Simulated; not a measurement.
## Ge₃Si: single-point calculation

- system: Ge₃Si (4 atoms in the cell)
- method: DFT, PBEsol, plane waves, PAW, no spin polarisation

The structure derives from an entry of the Crystallography Open Database.

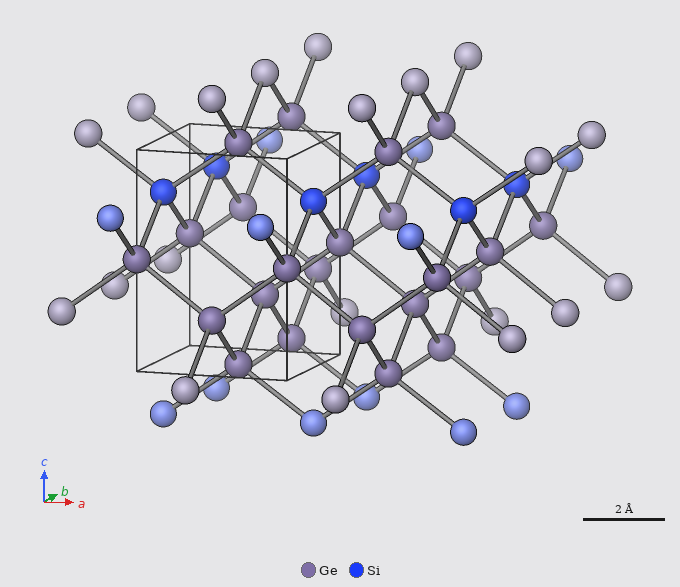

**Figure 1.** The structure (ball-and-stick view of the cell of the calculation, repeated 2 × 2 × 1, seen slightly off an axis; neighbours outside the cell are drawn fainter). Near neighbours in the crystal (not all of them lie inside the picture): Ge has 2 Ge at 2.45 Å and 2 Si at 2.41 Å; Ge has 4 Ge at 2.45 Å; Si has 4 Ge at 2.41 Å.

## The input
```yaml
crystal:
  lattice:
    - [0.0, 0.0, 3.9639567228]
    - [-3.9639567228, 0.0, 0.0]
    - [0.0, -5.6028569473, 0.0]
  atoms:
    - { symbol: Ge, position: [0.0, 0.0, 0.5059055342] }
    - { symbol: Ge, position: [0.5, 0.5, -0.0059055342] }
    - { symbol: Ge, position: [0.5, 1.0, 0.25] }
    - { symbol: Si, position: [1.0, 0.5, 0.75] }
basis:
  ecutwfc: 420
  xc_grid: 3
kpoints:
  mp_grid: { grid: [10, 10, 6] }
hamiltonian:
  xc: pbesol
scf:
  occupations: { method: tetrahedron }
output:
  forces: true
  eigenvalues: true
  stress: true
```

Run as:
```bash
dft run input.yaml --threads 2 --pin off --max-ram 5120MiB --backend cpu --events-out ev --progress --plain --runs-dir out
```

## The program's output
```
Warning: output.forces, output.stress, relax.cell or npt_langevin: where a Kohn–Sham band that disperses or a degenerate level is filled in part under the method tetrahedron, the forces or the stress that this run publishes need not agree with its energy (scf.occupations.method in the input reference, under Limitations); prefer a smearing scheme for the forces or the stress
Engine: dft, aarch64-unknown-linux-gnu
Pseudopotentials: kind: paw
Pseudopotential: Ge, paw, valence charge 14, recommended cutoff 420 eV (normal), Ge.paw
Pseudopotential: Si, paw, valence charge 4, recommended cutoff 420 eV (normal), Si.paw
Functional definition: PBEsol
  exchange = pbesol_x
  correlation = pbesol_c
Crystal: 4 atoms, lattice volume = 88.037 Å³
Basis set: ecut = 420 eV, 1715 PW (Γ), exchange–correlation on 81×81×120 points (27 copies of the dense FFT grid, shifted against one another)
Bands: 28, of which v1, the nominal top of the filled ones, is band 23 counted from 1 (22 counted from 0)
Symmetry: 8 space group operations
Space group: P-4m2 (ITA 115), of the structure as read, at distance tolerance 4.4e-5 Å
k-points: 84 of 600 (time reversal used)
Non-local potential: Ge, projectors of the file, l = 0: 2, l = 1: 2, l = 2: 3, l = 3: 1
Non-local potential: Si, projectors of the file, l = 0: 2, l = 1: 2, l = 2: 2
PAW form: soft (Blöchl's): semilocal exchange-correlation on the pseudo side does not see the compensation charge
PAW frozen core: Ge, regenerated for the run's functional, and the local potential with it (the file was generated under x = pbe(κ = 0.804, μ = 0.2195149727645171), c = pbe(β = 0.06672455060314922))
PAW frozen core: Si, regenerated for the run's functional, and the local potential with it (the file was generated under x = pbe(κ = 0.804, μ = 0.2195149727645171), c = pbe(β = 0.06672455060314922))
PAW one-centre angular grid: Ge, 590 points (default); XC on 64 Gauss nodes
PAW one-centre angular grid: Si, 110 points (default); XC on 64 Gauss nodes
Initial density: superposition of atomic densities (neutral atoms: chi_scale 0, normalization atom), corrected by the library's trained network
Initial wavefunctions: pseudopotential atomic-orbital guess
Functional: x = pbesol(κ = 0.804, μ = 0.12345679012345678), c = pbesol(β = 0.046)
SCF iter   1: F=—  HF=-13381.942846 eV  |F-HF|=—  |Δ(HF+E_count)|=         —  Δρ=2.68e-3  dr2=8.81e-3  ethr=1.77e-3  ⟨swp⟩=7.0  Hψ=10584  notcnv=0
preconditioner: auto → Resta (q_TF=auto, 2.449 Å⁻¹)  ε∞=2.6  [insulator: Δε(μ)=0.201 eV  Ē_g=20.899 eV  n_scr=20 (ndim 8)  ℏωp=26.8 eV  f_vac=0.031  ε∞_Penn≈2.6]
SCF iter   2: F=—  HF=-13381.939498 eV  |F-HF|=—  |Δ(HF+E_count)|=   3.35e-3  Δρ=1.59e-3  dr2=2.61e-3  ethr=1.92e-5  ⟨swp⟩=2.2  Hψ=3437  notcnv=0  defer=84
SCF iter   3: F=—  HF=-13381.939496 eV  |F-HF|=—  |Δ(HF+E_count)|=   2.56e-6  Δρ=6.00e-4  dr2=2.58e-4  ethr=5.68e-6  ⟨swp⟩=2.0  Hψ=4541  notcnv=0  defer=84
SCF iter   4: F=—  HF=-13381.939267 eV  |F-HF|=—  |Δ(HF+E_count)|=   2.29e-4  Δρ=1.76e-4  dr2=3.96e-5  ethr=5.62e-7  ⟨swp⟩=2.7  Hψ=4626  notcnv=0  defer=84
SCF iter   5: F=—  HF=-13381.939289 eV  |F-HF|=—  |Δ(HF+E_count)|=   2.18e-5  Δρ=5.07e-5  dr2=2.55e-6  ethr=8.62e-8  ⟨swp⟩=2.1  Hψ=3360  notcnv=0  defer=84
SCF iter   6: F=—  HF=-13381.939292 eV  |F-HF|=—  |Δ(HF+E_count)|=   3.60e-6  Δρ=1.61e-5  dr2=1.50e-7  ethr=5.55e-9  ⟨swp⟩=2.9  Hψ=4701  notcnv=0  defer=84
SCF iter   7: F=-13381.939292 eV  HF=-13381.939292 eV  |F-HF|=5.69e-9  |Δ(HF+E_count)|=   1.80e-7  Δρ=2.26e-6  dr2=3.71e-9  ethr=2.17e-10  ⟨swp⟩=6.0  Hψ=8533  notcnv=0
SCF 1 converged in 7 iterations: F = -13381.939292 eV  dr2 = 3.71e-9
  greatest PAW one-centre occupation: 0.998 electrons in one spin orbital (limit 2), on the Ge atom at site 2 (counted from 0), in its partial waves of l = 2
```

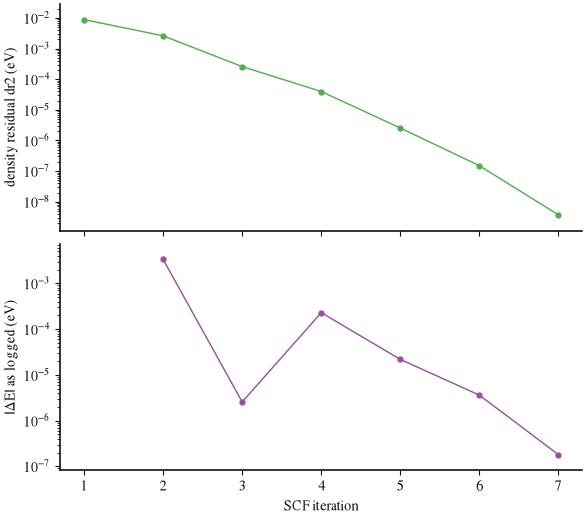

**Figure 2.** Convergence of the self-consistent field: density residual dr2 and size of the energy change against the SCF iteration. The residual falls at every step.

```
SCF converged after 7 iterations
Stability not checked: this state was not tested for a lower state beside it, because cold or Methfessel-Paxton smearing, or corrected tetrahedra, fill the levels in a way that the test cannot read (fill_not_monotonic; see scf.lower_state_search)
Free energy (F): -13381.939292 eV
Harris-Foulkes:  -13381.939292 eV  (|F-HF|=5.69e-9)
Internal energy: -13381.939292 eV  (E = F + TS)
E sigma→0 (E₀):  -13381.939292 eV
Fermi energy:    7.915346 eV
--- Per-component energies (eV) ---
  E_band       = -460.110267
  E_kinetic    = 374.864391
  E_local      = -7830.787450  (includes V_loc(G=0)·N_el)
  E_nonlocal   = 1287.056710
  E_hartree    = 3446.728338
  E_xc         = -279.583513
  E_vxc        = -241.053530  (∫ρ·V_xc dr)
  E_paw        = -6436.890627  (= ΣΔE_a)
  E_vpaw       = -943.651220  (= ΣTr[D̂ρ^β])
  E_aug_tail   = 0.000907  (compensation charges beyond the density's cutoff)
  E_ewald      = -3946.113418
  E_core_change = 2.785369  (= ΣΔE_core)
  E_smearing   = -0.000000  (= −TS)
  E_closure    = 0.000000  (closes the sum)
  Σ components = -13381.939292   (vs F -13381.939292, Δ=0.00e0)
--- Forces (eV/Å), atoms counted from 1 ---
  atom   1  Ge     0.00000000     0.00146191     0.00000000
  atom   2  Ge     0.00000000    -0.00146191     0.00000000
  atom   3  Ge    -0.00000000    -0.00000000    -0.00000000
  atom   4  Si    -0.00000000    -0.00000000    -0.00000000
  max |Σ_I F_I| component: 2.78e-17 eV/Å
--- Stress (GPa, compression-positive) ---
        0.010890      -0.000000      -0.000000
       -0.000000       0.014751       0.000000
       -0.000000       0.000000       0.010890
  P = ⅓ Tr σ = 0.0122 GPa (0.122 kbar)
--- Band table (eV; the first three rows and the last of 84) ---
  k-point 0: bands = ["-16.7834", "-16.7834", "-16.7365", "-16.7197", "-16.6888", "-16.6035", "-16.6020", "-16.6020", "-16.6014", "-16.5803", "-16.5244", "-16.5188", "-16.5125", "-16.4742", "-16.4742", "-4.6945", "-0.9355", "-0.5130", "4.8596", "4.8596", "7.8457", "7.9153", "7.9153", "8.5092", "8.5263", "8.8107", "10.4188", "10.4188"]
  k-point 1: bands = ["-16.7835", "-16.7835", "-16.7366", "-16.7196", "-16.6885", "-16.6042", "-16.6016", "-16.6016", "-16.6005", "-16.5810", "-16.5240", "-16.5189", "-16.5124", "-16.4747", "-16.4747", "-4.5802", "-1.8993", "0.5962", "4.9752", "4.9752", "6.6232", "7.4511", "7.4511", "8.3448", "9.0475", "9.9118", "10.1609", "11.0259"]
  k-point 2: bands = ["-16.7836", "-16.7836", "-16.7369", "-16.7195", "-16.6880", "-16.6043", "-16.6006", "-16.6006", "-16.6000", "-16.5823", "-16.5232", "-16.5190", "-16.5124", "-16.4756", "-16.4756", "-4.2413", "-2.8674", "1.9912", "5.0770", "5.3150", "5.3150", "6.6452", "6.6452", "8.4507", "9.4221", "9.9125", "11.0031", "12.2531"]
  k-point 83: bands = ["-16.7960", "-16.7592", "-16.7592", "-16.6868", "-16.6557", "-16.6073", "-16.5909", "-16.5898", "-16.5898", "-16.5807", "-16.5807", "-16.5451", "-16.4927", "-16.4927", "-16.4591", "-0.8411", "-0.8411", "-0.7370", "-0.0215", "3.9291", "3.9982", "4.0053", "4.0053", "12.1393", "12.1393", "12.3207", "12.3872", "12.5020"]
```

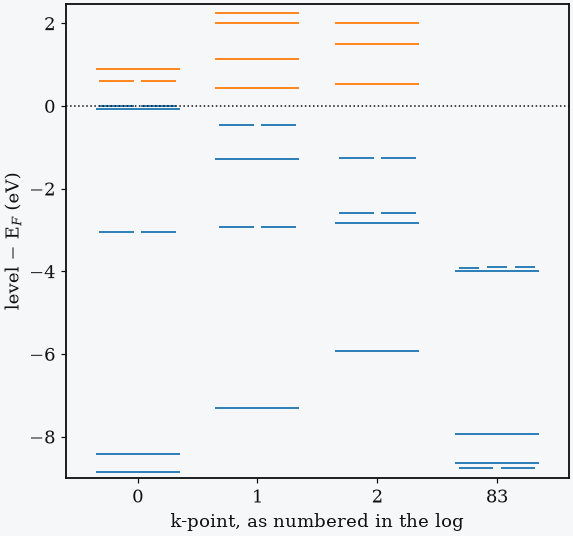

**Figure 3.** Kohn–Sham levels near the Fermi level (dotted) at the few k-points that the log prints; levels within 0.02 eV of each other stand side by side. Among these points the highest filled and lowest empty levels are 0.43 eV apart; the gap on the full mesh, 0.21 eV, has an edge at a point that isn't printed.

## Results in brief

```tsv
quantity	value
outcome	converged
space group (tolerance 0.01 Å)	P-4m2 (115)
electrons treated	46
free energy	−13381.9393 eV
Fermi energy	7.915 eV
gap on the k-point mesh	0.21 eV
pressure	0.01 GPa
largest force (length of the vector)	0.001 eV/Å
hardware	2 threads of Arm Neoverse V1, 24 GiB of memory available, shared host
wall time	10 s (CPU time 20 s)
peak memory	0.43 GiB
```

## Remarks

Settings chosen away from the usual ones: scf.occupations.width removed; scf.occupations.method set to tetrahedron (from gaussian); basis.xc_grid set to 3.
